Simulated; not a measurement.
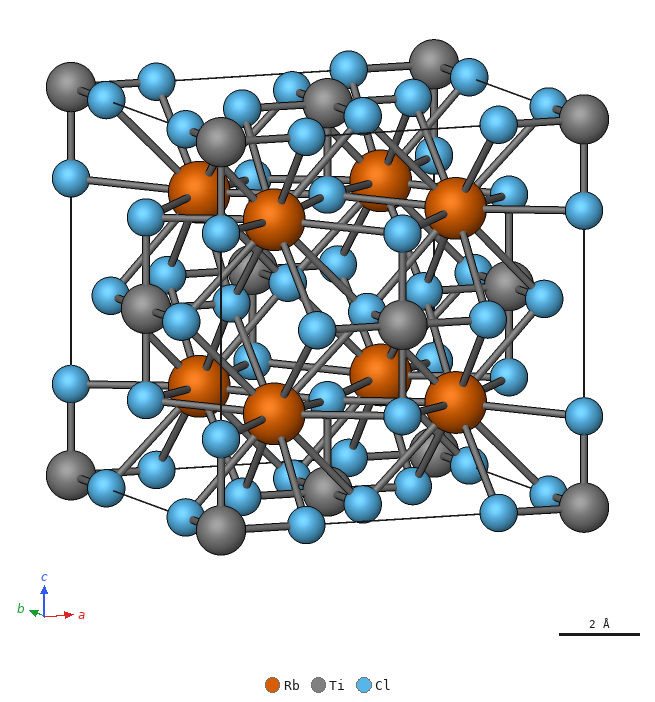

*The input geometry (ball-and-stick view of the cell 4 times as large as that of the calculation, set on its symmetry axes, seen slightly off an axis). An atom can appear more than once, as a periodic image.*

## Geometry relaxation, with input and output: Rb$_{2}$TiCl$_{6}$ (part 1 of 2)

Rb$_{2}$TiCl$_{6}$ (9 atoms in the cell), computed with DFT r2SCAN, scalar-relativistic, plane waves, PAW, no spin polarisation.

The structure derives from an entry of the Crystallography Open Database. It belongs to a series of runs on one base structure; here: structure reported for this formula (Fm-3m, No. 225).

Input
```yaml
crystal:
  lattice:
    - [0.0, 4.961, 4.961]
    - [4.961, 0.0, 4.961]
    - [4.961, 4.961, 0.0]
  atoms:
    - { symbol: Rb, position: [0.25, 0.25, 0.25] }
    - { symbol: Rb, position: [0.75, 0.75, 0.75] }
    - { symbol: Ti, position: [0.0, 0.0, 0.0] }
    - { symbol: Cl, position: [0.765, 0.235, 0.235] }
    - { symbol: Cl, position: [0.235, 0.765, 0.235] }
    - { symbol: Cl, position: [0.235, 0.765, 0.765] }
    - { symbol: Cl, position: [0.765, 0.235, 0.765] }
    - { symbol: Cl, position: [0.235, 0.235, 0.765] }
    - { symbol: Cl, position: [0.765, 0.765, 0.235] }
basis:
  ecutwfc: 500
kpoints:
  mp_grid: { grid: [6, 6, 6] }
hamiltonian:
  xc: r2scan
scf:
  occupations: { method: gaussian, width: 0.02 }
output:
  forces: true
  stress: true
  eigenvalues: true
relax:
  adjacent_minimum: "off"
  f_tol: 0.01
  max_steps: 80
  cell: { stress_tol: 0.05 }
```

Hardware: 1 thread of Arm Neoverse V2, 24 GiB of memory available, shared host.

Launched with:
```bash
dft run input.yaml --threads 1 --pin off --max-ram 2560MiB --backend cpu --events-out ev --progress --plain --runs-dir out
```

Output
```
Engine: dft, aarch64-unknown-linux-gnu
Pseudopotentials: kind: paw
Pseudopotential: Rb, paw, valence charge 9, recommended cutoff 500 eV (meta_gga), Rb.paw
Pseudopotential: Ti, paw, valence charge 12, recommended cutoff 500 eV (meta_gga), Ti.paw
Pseudopotential: Cl, paw, valence charge 7, recommended cutoff 500 eV (meta_gga), Cl.paw
Functional definition: r2SCAN
  parameter k0 = 0.174
  parameter k1 = 0.065
  parameter a1 = 4.9479
  exchange = r2scan_x(k0 = k0, k1 = k1, a1 = a1)
  correlation = r2scan_c
Crystal: 9 atoms, lattice volume = 244.196 Å³
Basis set: ecut = 500 eV, 6183 PW (Γ), exchange–correlation on 216×216×216 points (64 copies of the dense FFT grid, shifted against one another)
Bands: 45, of which v1, the nominal top of the filled ones, is band 36 counted from 1 (35 counted from 0)
Symmetry: 48 space group operations
Space group: Fm-3m (ITA 225), of the structure as read, at distance tolerance 6.3e-5 Å
k-points: 16 of 216
Non-local potential: Rb, projectors of the file, l = 0: 3, l = 1: 2, l = 2: 2
Non-local potential: Ti, projectors of the file, l = 0: 3, l = 1: 2, l = 2: 3, l = 3: 1
Non-local potential: Cl, projectors of the file, l = 0: 2, l = 1: 2, l = 2: 2
PAW form: soft (Blöchl's): semilocal exchange-correlation on the pseudo side does not see the compensation charge
PAW frozen core: Rb, regenerated for the run's functional (the file was generated under x = pbe(κ = 0.804, μ = 0.2195149727645171), c = pbe(β = 0.06672455060314922))
PAW frozen core: Ti, regenerated for the run's functional (the file was generated under x = pbe(κ = 0.804, μ = 0.2195149727645171), c = pbe(β = 0.06672455060314922))
PAW frozen core: Cl, regenerated for the run's functional (the file was generated under x = pbe(κ = 0.804, μ = 0.2195149727645171), c = pbe(β = 0.06672455060314922))
PAW one-centre angular grid: Rb, 302 points (default); XC on 160 Gauss nodes
PAW one-centre angular grid: Ti, 590 points (default); XC on 160 Gauss nodes
PAW one-centre angular grid: Cl, 302 points (default); XC on 160 Gauss nodes
Initial density: superposition of atomic densities (neutral atoms: chi_scale 0, normalization atom), corrected by the library's trained network
Initial wavefunctions: pseudopotential atomic-orbital guess
Functional: x = r2scan, c = r2scan; τ floored in thin density (d = 2e-4 eV/Å³)
SCF iter   1: F=—  HF=-15580.519192 eV  |F-HF|=—  |Δ(HF+E_count)|=         —  Δρ=9.80e-3  dr2=4.15e-1  dr2_τ=5.32e-2  ethr=1.77e-3  ⟨swp⟩=9.9  Hψ=3656  notcnv=0
preconditioner: auto → Resta (q_TF=auto, 2.226 Å⁻¹)  ε∞=3.6  [insulator: Δε(μ)=2.915 eV  Ē_g=11.326 eV  σ=0.020 eV  W_gap=1.00  n_scr=58 (ndim 8)  ℏωp=18.4 eV  f_vac=0.035  D(μ)=0.00/eV (n_scr^D=0)  ε∞_Penn≈3.6]
SCF iter   2: F=—  HF=-15580.555478 eV  |F-HF|=—  |Δ(HF+E_count)|=   3.63e-2  Δρ=6.80e-3  dr2=1.70e-1  dr2_τ=1.80e-2  ethr=5.77e-4  ⟨swp⟩=3.0  Hψ=1578  notcnv=0  defer=64
SCF iter   3: F=—  HF=-15580.532631 eV  |F-HF|=—  |Δ(HF+E_count)|=   2.28e-2  Δρ=2.09e-3  dr2=6.94e-3  dr2_τ=3.62e-4  ethr=2.37e-4  ⟨swp⟩=3.0  Hψ=816  notcnv=0  defer=64
SCF iter   4: F=—  HF=-15580.532338 eV  |F-HF|=—  |Δ(HF+E_count)|=   2.93e-4  Δρ=5.47e-4  dr2=7.15e-4  dr2_τ=6.00e-5  ethr=9.64e-6  ⟨swp⟩=2.0  Hψ=1024  notcnv=0  defer=64
SCF iter   5: F=—  HF=-15580.532317 eV  |F-HF|=—  |Δ(HF+E_count)|=   2.09e-5  Δρ=7.29e-5  dr2=1.36e-5  dr2_τ=1.52e-6  ethr=9.93e-7  ⟨swp⟩=2.0  Hψ=1296  notcnv=0  defer=64
SCF iter   6: F=—  HF=-15580.532236 eV  |F-HF|=—  |Δ(HF+E_count)|=   8.14e-5  Δρ=2.34e-5  dr2=2.66e-6  dr2_τ=1.09e-7  ethr=1.89e-8  ⟨swp⟩=3.0  Hψ=1248  notcnv=0  defer=64
SCF iter   7: F=—  HF=-15580.532236 eV  |F-HF|=—  |Δ(HF+E_count)|=   1.56e-7  Δρ=6.05e-6  dr2=1.49e-7  dr2_τ=3.05e-9  ethr=3.69e-9  ⟨swp⟩=1.0  Hψ=656  notcnv=0  defer=64
SCF iter   8: F=-15580.532236 eV  HF=-15580.532236 eV  |F-HF|=5.72e-9  |Δ(HF+E_count)|=   2.00e-8  Δρ=1.34e-6  dr2=9.33e-9  dr2_τ=3.58e-10  ethr=1.39e-10  ⟨swp⟩=11.7  Hψ=3089  notcnv=0
SCF 1 converged in 8 iterations: F = -15580.532236 eV  dr2 = 9.33e-9
  greatest PAW one-centre occupation: 0.999 electrons in one spin orbital (limit 2), on the Ti atom at site 2 (counted from 0), in its partial waves of l = 0
relax step   1: F+E_penalty+E_count = -15580.53223576 eV  Δ(F+E_penalty+E_count) = +0.000e0 eV  max|allowed force component| = 2.385e-1 eV/Å  Δτ_max = 0.0000 Å  P = +1.042 GPa  Ω = 244.196 Å³  (8 SCF iters, dr2 threshold 1.00e-7 eV, accepted)
Crystal: 9 atoms, lattice volume = 247.687 Å³
Basis set: ecut = 500 eV, 6231 PW (Γ), exchange–correlation on 216×216×216 points (64 copies of the dense FFT grid, shifted against one another)
Initial density: handed on by an earlier stage of this run
Initial wavefunctions: those handed on with the density
iter 1 solved again at ethr=2.02e-5 eV; its pass at ethr=3.10e-3 eV (dr2=1.46e-2 eV) is discarded
SCF iter   1: F=—  HF=-15580.539859 eV  |F-HF|=—  |Δ(HF+E_count)|=         —  Δρ=1.39e-3  dr2=1.31e-2  dr2_τ=1.27e-2  ethr=2.02e-5  ⟨swp⟩=2.9  Hψ=3512  notcnv=0
preconditioner: auto → Resta (q_TF=auto, 2.221 Å⁻¹)  ε∞=3.7  [insulator: Δε(μ)=2.501 eV  Ē_g=11.023 eV  σ=0.020 eV  W_gap=1.00  n_scr=58 (ndim 8)  ℏωp=18.3 eV  f_vac=0.037  D(μ)=0.00/eV (n_scr^D=0)  ε∞_Penn≈3.7]
SCF iter   2: F=—  HF=-15580.550859 eV  |F-HF|=—  |Δ(HF+E_count)|=   1.10e-2  Δρ=1.33e-3  dr2=6.98e-3  dr2_τ=6.00e-4  ethr=1.81e-5  ⟨swp⟩=3.0  Hψ=1275  notcnv=0
SCF iter   3: F=—  HF=-15580.549853 eV  |F-HF|=—  |Δ(HF+E_count)|=   1.01e-3  Δρ=2.74e-4  dr2=2.29e-4  dr2_τ=5.49e-6  ethr=9.70e-6  ⟨swp⟩=2.0  Hψ=800  notcnv=0
SCF iter   4: F=—  HF=-15580.549716 eV  |F-HF|=—  |Δ(HF+E_count)|=   1.36e-4  Δρ=9.19e-5  dr2=3.58e-5  dr2_τ=2.36e-6  ethr=3.17e-7  ⟨swp⟩=2.0  Hψ=1254  notcnv=0
SCF iter   5: F=—  HF=-15580.549722 eV  |F-HF|=—  |Δ(HF+E_count)|=   6.03e-6  Δρ=2.27e-5  dr2=1.40e-6  dr2_τ=2.01e-7  ethr=4.97e-8  ⟨swp⟩=2.2  Hψ=1283  notcnv=0
SCF iter   6: F=-15580.549723 eV  HF=-15580.549723 eV  |F-HF|=4.68e-8  |Δ(HF+E_count)|=   7.34e-7  Δρ=5.42e-6  dr2=9.69e-8  dr2_τ=7.46e-9  ethr=1.25e-9  ⟨swp⟩=6.7  Hψ=3067  notcnv=0
SCF 2 converged in 6 iterations: F = -15580.549723 eV  dr2 = 9.69e-8
relax step   2: F+E_penalty+E_count = -15580.54972324 eV  Δ(F+E_penalty+E_count) = -1.749e-2 eV  max|allowed force component| = 2.404e-2 eV/Å  Δτ_max = 0.0087 Å  P = +0.112 GPa  Ω = 247.687 Å³  energy of the carried Pulay correction = -4.533e-4 eV  (6 SCF iters, dr2 threshold 9.00e-7 eV, accepted)
Crystal: 9 atoms, lattice volume = 250.735 Å³
Basis set: ecut = 500 eV, 6375 PW (Γ), exchange–correlation on 216×216×216 points (64 copies of the dense FFT grid, shifted against one another)
iter 1 solved again at ethr=5.65e-6 eV; its pass at ethr=3.10e-3 eV (dr2=4.07e-3 eV) is discarded
SCF iter   1: F=—  HF=-15580.539485 eV  |F-HF|=—  |Δ(HF+E_count)|=         —  Δρ=6.93e-4  dr2=3.43e-3  dr2_τ=9.30e-3  ethr=5.65e-6  ⟨swp⟩=2.5  Hψ=3486  notcnv=0
preconditioner: auto → Resta (q_TF=auto, 2.216 Å⁻¹)  ε∞=3.7  [insulator: Δε(μ)=2.468 eV  Ē_g=10.989 eV  σ=0.020 eV  W_gap=1.00  n_scr=58 (ndim 8)  ℏωp=18.2 eV  f_vac=0.039  D(μ)=0.00/eV (n_scr^D=0)  ε∞_Penn≈3.7]
SCF iter   2: F=—  HF=-15580.551293 eV  |F-HF|=—  |Δ(HF+E_count)|=   1.18e-2  Δρ=5.26e-4  dr2=1.27e-3  dr2_τ=7.22e-5  ethr=4.76e-6  ⟨swp⟩=3.0  Hψ=1421  notcnv=0
SCF iter   3: F=—  HF=-15580.551154 eV  |F-HF|=—  |Δ(HF+E_count)|=   1.40e-4  Δρ=2.21e-4  dr2=3.01e-4  dr2_τ=1.59e-5  ethr=1.77e-6  ⟨swp⟩=2.0  Hψ=800  notcnv=0
SCF iter   4: F=—  HF=-15580.551111 eV  |F-HF|=—  |Δ(HF+E_count)|=   4.22e-5  Δρ=1.07e-4  dr2=9.16e-5  dr2_τ=1.24e-6  ethr=4.18e-7  ⟨swp⟩=1.0  Hψ=720  notcnv=0
SCF iter   5: F=—  HF=-15580.551078 eV  |F-HF|=—  |Δ(HF+E_count)|=   3.34e-5  Δρ=2.49e-5  dr2=5.34e-6  dr2_τ=9.07e-8  ethr=1.27e-7  ⟨swp⟩=2.1  Hψ=1064  notcnv=0
SCF iter   6: F=—  HF=-15580.550983 eV  |F-HF|=—  |Δ(HF+E_count)|=   9.46e-5  Δρ=7.78e-6  dr2=3.19e-7  dr2_τ=2.46e-8  ethr=7.42e-9  ⟨swp⟩=2.3  Hψ=1160  notcnv=0
SCF iter   7: F=-15580.550983 eV  HF=-15580.550983 eV  |F-HF|=1.84e-8  |Δ(HF+E_count)|=   1.07e-7  Δρ=1.88e-6  dr2=1.47e-8  dr2_τ=7.04e-10  ethr=5.01e-11  ⟨swp⟩=5.1  Hψ=3706  notcnv=0
SCF 3 converged in 7 iterations: F = -15580.550983 eV  dr2 = 1.47e-8
relax step   3: F+E_penalty+E_count = -15580.55098347 eV  Δ(F+E_penalty+E_count) = -1.260e-3 eV  max|allowed force component| = 4.086e-3 eV/Å  Δτ_max = 0.0103 Å  P = -0.001 GPa  Ω = 250.735 Å³  energy of the carried Pulay correction = -8.438e-4 eV  (7 SCF iters, dr2 threshold 3.61e-8 eV, accepted)
Initial wavefunctions: pseudopotential atomic-orbital guess (no wavefunctions were taken with the density)
iter 1 solved again at ethr=9.99e-8 eV; its pass at ethr=3.10e-3 eV (dr2=7.20e-5 eV) is discarded
SCF iter   1: F=—  HF=-15580.551884 eV  |F-HF|=—  |Δ(HF+E_count)|=         —  Δρ=4.97e-5  dr2=3.46e-7  dr2_τ=2.21e-6  ethr=9.99e-8  ⟨swp⟩=3.5  Hψ=5535  notcnv=0
preconditioner: auto → Resta (q_TF=auto, 2.216 Å⁻¹)  ε∞=3.7  [insulator: Δε(μ)=2.454 eV  Ē_g=10.998 eV  σ=0.020 eV  W_gap=1.00  n_scr=58 (ndim 8)  ℏωp=18.2 eV  f_vac=0.039  D(μ)=0.00/eV (n_scr^D=0)  ε∞_Penn≈3.7]
SCF iter   2: F=—  HF=-15580.551842 eV  |F-HF|=—  |Δ(HF+E_count)|=   4.19e-5  Δρ=2.57e-5  dr2=9.77e-8  dr2_τ=5.66e-7  ethr=4.81e-10  ⟨swp⟩=2.0  Hψ=1296  notcnv=0
SCF iter   3: F=—  HF=-15580.551844 eV  |F-HF|=—  |Δ(HF+E_count)|=   2.10e-6  Δρ=2.58e-6  dr2=2.47e-8  dr2_τ=2.92e-9  ethr=1.36e-10  ⟨swp⟩=2.0  Hψ=1296  notcnv=0
SCF iter   4: F=—  HF=-15580.551844 eV  |F-HF|=—  |Δ(HF+E_count)|=   1.73e-9  Δρ=8.75e-7  dr2=3.10e-9  dr2_τ=4.52e-10  ethr=3.43e-11  ⟨swp⟩=1.0  Hψ=720  notcnv=0
SCF iter   5: F=—  HF=-15580.551844 eV  |F-HF|=—  |Δ(HF+E_count)|=   1.11e-9  Δρ=2.57e-7  dr2=3.32e-10  dr2_τ=6.60e-11  ethr=4.31e-12  ⟨swp⟩=2.2  Hψ=1064  notcnv=0
SCF iter   6: F=-15580.551844 eV  HF=-15580.551844 eV  |F-HF|=5.46e-11  |Δ(HF+E_count)|=  2.36e-10  Δρ=1.16e-7  dr2=5.53e-11  dr2_τ=4.27e-12  ethr=1.00e-12  ⟨swp⟩=5.4  Hψ=2709  notcnv=0
SCF 4 converged in 6 iterations: F = -15580.551844 eV  dr2 = 5.53e-11
relax step   4: F+E_penalty+E_count = -15580.55184397 eV  Δ(F+E_penalty+E_count) = -8.605e-4 eV  max|allowed force component| = 4.034e-3 eV/Å  Δτ_max = 0.0000 Å  P = -0.000 GPa  Ω = 250.735 Å³  stress off target by 2.19e-4 GPa  SCF on the basis re-selected at this cell (its energy is not comparable with the rows above)  (6 SCF iters)
```

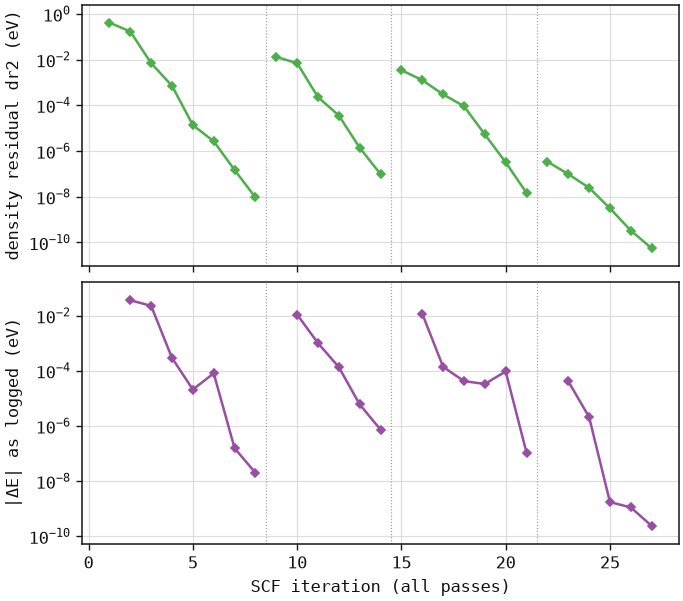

*Convergence of the self-consistent field: density residual dr2 and size of the energy change against the SCF iteration. The dotted lines part the SCF passes of the relaxation: geometry steps, rejected trials and re-solves on a re-selected basis.*

The passes take 8, 6, 7 and 6 iterations.

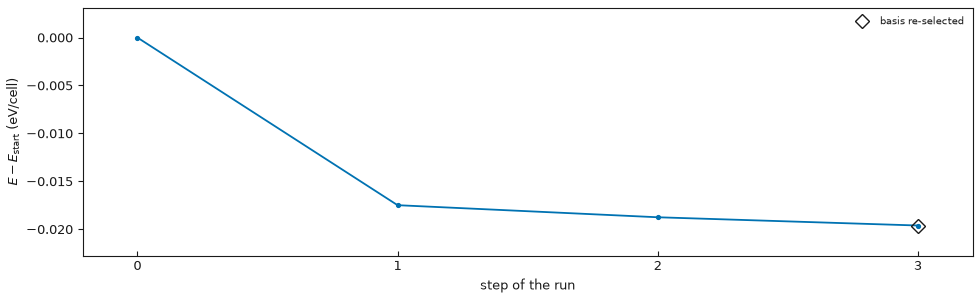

*Progress of the relaxation, step by step (the first geometry is step 0 here and step 1 in the log).*

The r2SCAN cell relaxation behind this (9 atoms in its input) took 1.8 min on one thread of Arm Neoverse V2. The machine was shared with other jobs. The program was a development build.
